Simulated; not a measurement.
# AlH4+ (triplet): from Hartree-Fock to the top rungs at distance Al1–H5 = 1.310 Å, cc-pVDZ, part 2 of 2

Gaussian basis; cc-pVDZ, core rule «outside noble gas», up to 5 orbitals frozen. Earlier steps stand in the parts before.

### 10 CASSCF and NEVPT2, 4 electrons in 4 orbitals

Input file in.yaml:

```yaml
crystal:
  periodic: [false, false, false]
  atoms:
    - {symbol: Al, position_ang: [0.004376, -0.009712, -0.004296]}
    - {symbol: H, position_ang: [0.625556, 1.400717, 0.621620]}
    - {symbol: H, position_ang: [-0.620578, -1.417128, 0.624638]}
    - {symbol: H, position_ang: [-0.625519, 1.393809, -0.636995]}
    - {symbol: H, position_ang: [0.503413, -1.117410, -0.494264]}
basis:
  gaussian: {orbitals: cc-pVDZ}
total_charge: 1
magnetization: {spin_polarized: false, initial_magnetization: 2}
correlation: {method: sc_nevpt2, electrons: outside_noble_gas, active_space: {window: {electrons: 4, orbitals: 4}}}
```

Command:

```sh
> dft run in.yaml --threads 1 --pin off --events-out ev --progress --plain --max-ram 2393MiB
```

What it wrote:

```text
Functional definition: HF
  name "HF"
  cite "Fock, Z. Phys. 61, 126 (1930) doi:10.1007/BF01340294"
  parent pbe
  exchange = exact_x
  correlation = 0
354 factors; integrals over basis functions are off by at most 1.2e-3 eV
mean field evaluation 1: about -6631.3969 eV, gradient 7.9e0 eV
mean field evaluation 2: about -6631.3989 eV, gradient 7.9e0 eV
mean field evaluation 4: about -6631.9376 eV, gradient 7.0e-1 eV
mean field evaluation 8: about -6631.9572 eV, gradient 4.9e-3 eV
mean field -6631.95716400 eV, -243.7199304749 hartree, gradient 5.6e-6 eV, S^2 2.000000; 0 other end points of the search recorded, 0 dependent functions left out
reference -6631.95716400 eV, -243.7199304749 hartree; 9, 7 occupied and 29, 31 virtual orbitals, 354 factors
state -6632.47385693 eV, -243.7389185901 hartree
state -6632.47385693 eV, -243.7389185901 hartree; corrected -6634.10099939 eV, -243.7987149724 hartree
Total energy: -6634.10099939 eV, -243.7987149724 hartree
```

It took 0.39 s on 1 thread of Arm Neoverse V1, shared host.

From the report: 18 determinants; active occupations 1.98, 1.00, 1.00, 0.02.

### 11 CASSCF and MRCISD+Q, 6 electrons in 8 orbitals

Changes to in.yaml since step 10:

```diff
@@ -12,2 +12,2 @@
 magnetization: {spin_polarized: false, initial_magnetization: 2}
-correlation: {method: sc_nevpt2, electrons: outside_noble_gas, active_space: {window: {electrons: 4, orbitals: 4}}}
+correlation: {method: fic_mrcisd_q, electrons: outside_noble_gas, active_space: {window: {electrons: 6, orbitals: 8}, shells: [{species: Al, l: s, shell: 3}, {species: Al, l: p, shell: 3}, {species: H, l: s, shell: 1}]}}
```

Launched as before.

What it wrote (excerpt; [...] marks lines left out):

```text
Functional definition: HF
  name "HF"
  cite "Fock, Z. Phys. 61, 126 (1930) doi:10.1007/BF01340294"
  parent pbe
[...]
721 factors; integrals over basis functions are off by at most 2.4e-7 eV
[...]
mean field -6631.95723510 eV, -243.7199330880 hartree, gradient 6.1e-6 eV, S^2 2.000000; 0 other end points of the search recorded, 0 dependent functions left out
reference -6631.95723510 eV, -243.7199330880 hartree; 9, 7 occupied and 29, 31 virtual orbitals, 721 factors
state -6633.42222897 eV, -243.7737706198 hartree
contracted CI cycle   1: correlation 0.00000000 eV, 0.0000000000 hartree, residual 8.69e0 eV
contracted CI cycle   2: correlation -1.24613398 eV, -0.0457945790 hartree, residual 1.85e0 eV
contracted CI cycle   3: correlation -1.30560739 eV, -0.0479801865 hartree, residual 4.59e-1 eV
contracted CI cycle   4: correlation -1.30885491 eV, -0.0480995309 hartree, residual 1.05e-1 eV
contracted CI cycle   5: correlation -1.30902186 eV, -0.0481056660 hartree, residual 2.58e-2 eV
contracted CI cycle   6: correlation -1.30903290 eV, -0.0481060719 hartree, residual 6.41e-3 eV
contracted CI cycle   7: correlation -1.30903357 eV, -0.0481060964 hartree, residual 1.65e-3 eV
contracted CI cycle   8: correlation -1.30903361 eV, -0.0481060980 hartree, residual 4.44e-4 eV
state -6633.42222897 eV, -243.7737706198 hartree; corrected -6634.76808079 eV, -243.8232297616 hartree
Total energy: -6634.76808079 eV, -243.8232297616 hartree
Checks for a lower state left out: starts, orbital_swaps
```

It took 3.8 s on 1 thread of Arm Neoverse V1, shared host.

From the report: 1,560 determinants; active occupations 1.97, 1.95, 1.00, 1.00, 0.03, 0.01, 0.01, 0.01.

### 12 CASSCF and NEVPT2, 6 electrons in 8 orbitals

Changes to in.yaml since step 11:

```diff
@@ -12,2 +12,2 @@
 magnetization: {spin_polarized: false, initial_magnetization: 2}
-correlation: {method: fic_mrcisd_q, electrons: outside_noble_gas, active_space: {window: {electrons: 6, orbitals: 8}, shells: [{species: Al, l: s, shell: 3}, {species: Al, l: p, shell: 3}, {species: H, l: s, shell: 1}]}}
+correlation: {method: sc_nevpt2, electrons: outside_noble_gas, active_space: {window: {electrons: 6, orbitals: 8}, shells: [{species: Al, l: s, shell: 3}, {species: Al, l: p, shell: 3}, {species: H, l: s, shell: 1}]}}
```

Launched as before.

What it wrote:

```text
Functional definition: HF
  name "HF"
  cite "Fock, Z. Phys. 61, 126 (1930) doi:10.1007/BF01340294"
  parent pbe
  exchange = exact_x
  correlation = 0
721 factors; integrals over basis functions are off by at most 2.4e-7 eV
mean field evaluation 1: about -6631.3966 eV, gradient 7.9e0 eV
mean field evaluation 2: about -6631.3989 eV, gradient 7.9e0 eV
mean field evaluation 4: about -6631.9377 eV, gradient 7.0e-1 eV
mean field evaluation 8: about -6631.9572 eV, gradient 4.9e-3 eV
mean field -6631.95723510 eV, -243.7199330880 hartree, gradient 6.1e-6 eV, S^2 2.000000; 0 other end points of the search recorded, 0 dependent functions left out
reference -6631.95723510 eV, -243.7199330880 hartree; 9, 7 occupied and 29, 31 virtual orbitals, 721 factors
state -6633.42222897 eV, -243.7737706198 hartree
state -6633.42222897 eV, -243.7737706198 hartree; corrected -6634.34725939 eV, -243.8077648605 hartree
Total energy: -6634.34725939 eV, -243.8077648605 hartree
Checks for a lower state left out: starts, orbital_swaps
```

Wall time 2.9 s (1 thread of Arm Neoverse V1, shared host).

From the report: 1,560 determinants; active occupations 1.97, 1.95, 1.00, 1.00, 0.03, 0.01, 0.01, 0.01.

### 13 Full CI

Changes to in.yaml since step 12:

```diff
@@ -12,2 +12,2 @@
 magnetization: {spin_polarized: false, initial_magnetization: 2}
-correlation: {method: sc_nevpt2, electrons: outside_noble_gas, active_space: {window: {electrons: 6, orbitals: 8}, shells: [{species: Al, l: s, shell: 3}, {species: Al, l: p, shell: 3}, {species: H, l: s, shell: 1}]}}
+correlation: {method: fci, electrons: outside_noble_gas}
```

The command is unchanged.

What it wrote:

```text
Functional definition: HF
  name "HF"
  cite "Fock, Z. Phys. 61, 126 (1930) doi:10.1007/BF01340294"
  parent pbe
  exchange = exact_x
  correlation = 0
721 factors; integrals over basis functions are off by at most 2.4e-7 eV
mean field evaluation 1: about -6631.3966 eV, gradient 7.9e0 eV
mean field evaluation 2: about -6631.3989 eV, gradient 7.9e0 eV
mean field evaluation 4: about -6631.9377 eV, gradient 7.0e-1 eV
mean field evaluation 8: about -6631.9572 eV, gradient 4.9e-3 eV
mean field -6631.95723510 eV, -243.7199330880 hartree, gradient 6.1e-6 eV, S^2 2.000000; 0 other end points of the search recorded, 0 dependent functions left out
mean field evaluation 16: about -6632.2485 eV, gradient 7.4e-1 eV
5 core orbitals not correlated: weight in the atoms' cores, before any rotation towards them, 1.000 or more for the frozen orbitals, at most 0.000 for the correlated occupied ones
reference -6631.95723510 eV, -243.7199330880 hartree; 4, 2 occupied and 29, 31 virtual orbitals, 721 factors
state -6634.78219066 eV, -243.8237482897 hartree
Total energy: -6634.78219066 eV, -243.8237482897 hartree
```

Wall time 98 s (1 thread of Arm Neoverse V1, shared host); peak memory 1.4 GiB.

From the report: 14,883,000 determinants, symmetry A''.

### 14 How many determinants matter

Natural occupations of the FCI state about the gap (report; correlated orbitals 1 to 10): 1.955, 1.936, 0.996, 0.995, 0.030, 0.017, 0.016, 0.013, 0.007, 0.005. The count of effectively unpaired electrons, Σ n²(2 − n)², is 2.03; a single determinant of this spin has 2.

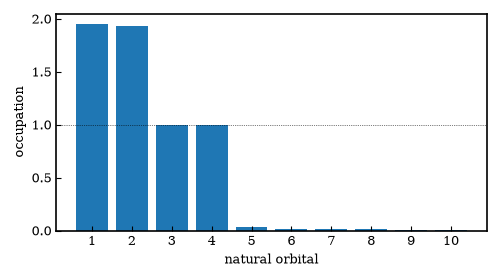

Natural occupations of the FCI state.

### 15 The ladder

The yardstick is full CI for this spin, exact in this basis with these frozen cores. Rows without a time come out of other runs: HF, MP2 and CCSD of CCSD(T), CCSDT of CCSDT(Q), CASSCF and MRCISD of the multireference runs.

Differences are taken before rounding.

| method | energy from the lowest RHF (kJ/mol) | from FCI (kJ/mol) | time |
| --- | --- | --- | --- |
| RHF | 0.0 | +272.6 |  |
| UHF | -29.8 | +242.8 |  |
| RMP2 | -201.2 | +71.4 |  |
| UMP2 | -200.1 | +72.5 |  |
| CISD | -259.8 | +12.8 | 0.6 s |
| RCCSD | -266.5 | +6.0 |  |
| UCCSD | -267.1 | +5.5 |  |
| RCCSD(T) | -270.8 | +1.7 | 0.54 s |
| UCCSD(T) | -270.8 | +1.7 | 0.48 s |
| BCCD(T) | -270.8 | +1.7 | 0.72 s |
| RCCSDT | -272.5 | +0.1 |  |
| UCCSDT | -272.5 | +0.1 |  |
| RCCSDT(Q) | -272.5 | 0.0 | 6.5 s |
| UCCSDT(Q) | -272.6 | 0.0 | 5.5 s |
| CASSCF pair | -49.9 | +222.7 |  |
| NEVPT2 pair | -206.8 | +65.7 | 0.39 s |
| MRCISD pair | -261.1 | +11.5 |  |
| MRCISD+Q pair | -273.8 | -1.3 | 0.66 s |
| CASSCF valence | -141.4 | +131.2 |  |
| NEVPT2 valence | -230.6 | +42.0 | 2.9 s |
| MRCISD valence | -267.7 | +4.9 |  |
| MRCISD+Q valence | -271.2 | +1.4 | 3.8 s |
| FCI | -272.6 | 0 | 98 s |

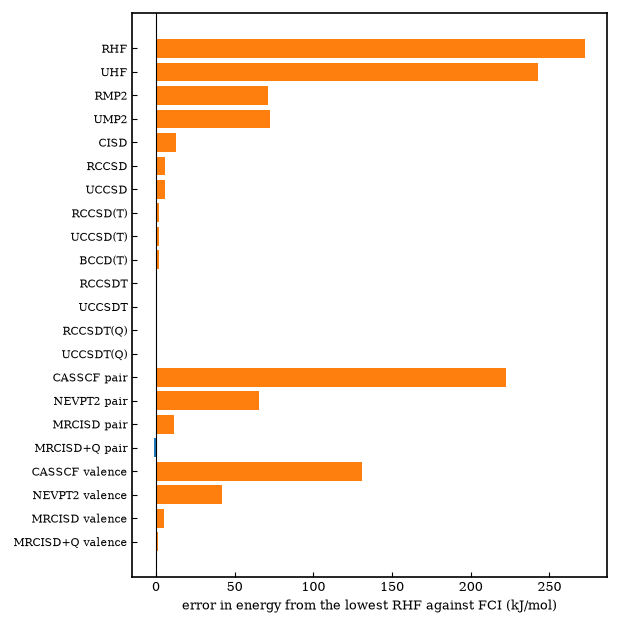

How far each level lands from FCI.

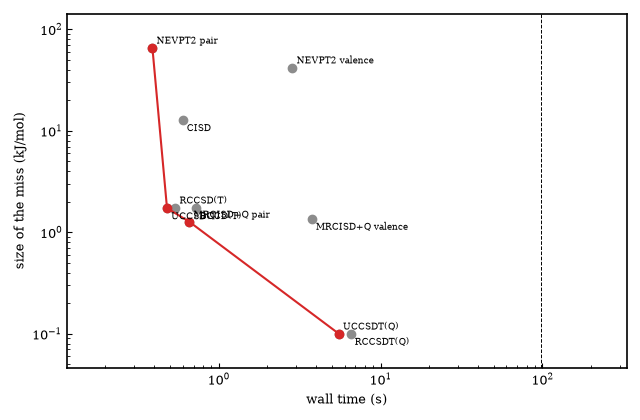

Accuracy for the time spent; red marks the levels that beat every quicker one drawn (of those quicker than the yardstick), and the dashed line is the time of FCI. Misses under 0.1 kJ/mol are drawn at that value. Times are from a shared host. Runs this short are mostly start-up, so their order is noise.

### 16 Outcome

What follows sums up all 2 parts.

```
                         quantity                                                                                               value
         FCI below the RHF energy                                                                                          -2.8250 eV
                    RMP2 from FCI                                                                                        +71.4 kJ/mol
                    UMP2 from FCI                                                                                        +72.5 kJ/mol
                   RCCSD from FCI                                                                                         +6.0 kJ/mol
                RCCSD(T) from FCI                                                                                         +1.7 kJ/mol
                UCCSD(T) from FCI                                                                                         +1.7 kJ/mol
               RCCSDT(Q) from FCI                                                                                          0.0 kJ/mol
               UCCSDT(Q) from FCI                                                                                          0.0 kJ/mol
             NEVPT2 pair from FCI                                                                                        +65.7 kJ/mol
           MRCISD+Q pair from FCI                                                                                         -1.3 kJ/mol
          NEVPT2 valence from FCI                                                                                        +42.0 kJ/mol
levels within 1 kcal/mol (43 meV)  RCCSD(T), UCCSD(T), BCCD(T), RCCSDT, UCCSDT, RCCSDT(Q), UCCSDT(Q), MRCISD+Q pair, MRCISD+Q valence
                    T1 diagnostic                                                                                               0.034
   effectively unpaired electrons                                                                                                2.03
```

RCCSD(T) misses by +1.7 kJ/mol, 0.6 % of the correlation energy. MRCISD+Q pair falls below full CI: the +Q correction isn't variational, and the cores differ from full CI's. One determinant dominates. Of the multireference levels listed MRCISD+Q pair comes nearest in total energy (-1.3 kJ/mol), which doesn't show that its space is the better one. These misses are within one basis, not against nature; the frozen cores of restricted and unrestricted runs differ, which can shift their rows.
